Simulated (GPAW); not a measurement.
# Real and imaginary parts of ε for Si

Si in the cubic space group Fd3̄m; a = 5.427 Å. The run used LDA in GPAW, with local fields in the random-phase approximation (RPA), on a mesh of 22 × 22 × 22 k-points, with Lorentzian lines of 0.20 eV full width, widened afterwards by a Gaussian of 0.27 eV to dampen the ripples of the k-mesh.

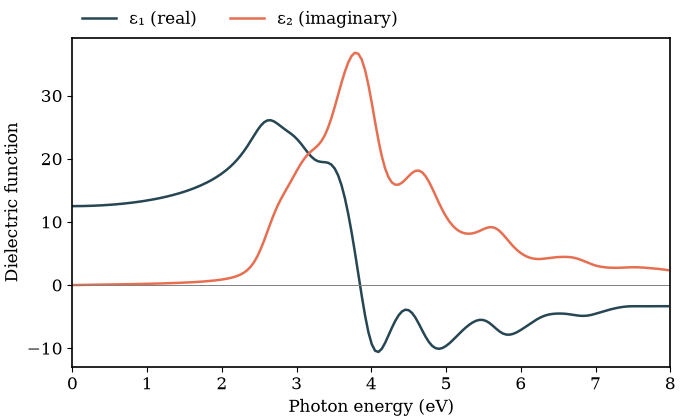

The curve of ε₁ starts from ε∞ = 12.49, which gives a refractive index of 3.53 for light well below the gap. ε₂ is largest at 3.8 eV, where it reaches 36.8, with a further clear peak at 4.6 eV. ε₁ turns negative at 3.8 eV. The smallest vertical gap on the mesh is 2.53 eV.

Small bumps, above all near the onset, can be left over from the k-mesh. The attraction between electron and hole is left out; it would move strength to lower energies. The smallest gap of all, 0.47 eV on the mesh, is indirect; the weak absorption that sets in there needs phonons and is missing here. LDA as a rule gives too small gaps, so direct absorption probably starts at a higher energy in the real crystal.

The crystal structure behind this run, an ordinary form of Si, was measured under non-ambient conditions.

Unless a measurement is named, the values are calculated.

Measured cost of this study's runs, whether or not they are used above (GPAW, LDA, Si, 2 atoms, cutoff 450 eV), all on 1 thread of AMD EPYC 7R13 (Zen 3), shared host:

| run | k-mesh | local-field cutoff | wall time |
| --- | --- | --- | --- |
| SCF | 7×7×7 | – | 3 s |
| states at fixed density | 22×22×22 | – | 68 s |
| dielectric function | 22×22×22 | 100 eV | 12 s |

Each time is that of one step. Some steps read the files of earlier runs, which need not all be listed here.
